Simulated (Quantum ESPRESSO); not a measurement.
# Counting the atoms in a cell of Li₂CoCl₄

Li₂CoCl₄ (space group Cmmm, No. 65), with a = 7.138 Å, b = 10.088 Å and c = 3.590 Å. Cell and atoms were relaxed with PBE with D3(BJ) dispersion in Quantum ESPRESSO.

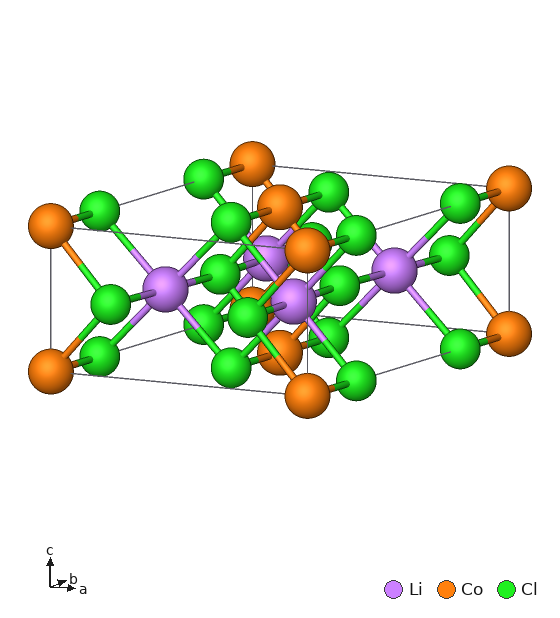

An atom on a face belongs half to this cell, one on an edge a quarter and one at a corner an eighth, since the neighbouring cells share it. That gives:

| element | place | drawn | share of each | atoms |
| --- | --- | --- | --- | --- |
| Li | inside | 4 | 1 | 4 |
| Co | at a corner | 8 | 1/8 | 1 |
| Co | on a face | 2 | 1/2 | 1 |
| Cl | on an edge | 8 | 1/4 | 2 |
| Cl | on a face | 8 | 1/2 | 4 |
| Cl | inside | 2 | 1 | 2 |

So the cell holds 4 Li, 2 Co and 8 Cl, which is two formula units of Li₂CoCl₄.

Its volume is 258.50 Å³ and the atoms in it weigh 429.23 u, so the density is 429.23 × 1.6605 / 258.50 = 2.76 g/cm³.

Cost of the run (Quantum ESPRESSO's pw.x, cell relaxation, PBE+D3(BJ), spin-polarised, Li2CoCl4, 7 atoms, k-mesh 4×4×6, cutoff 1306.1 eV): 23 min of wall time on 8 MPI ranks of Arm Neoverse V1, shared host.

[This study's Quantum ESPRESSO runs used version 7.5.]
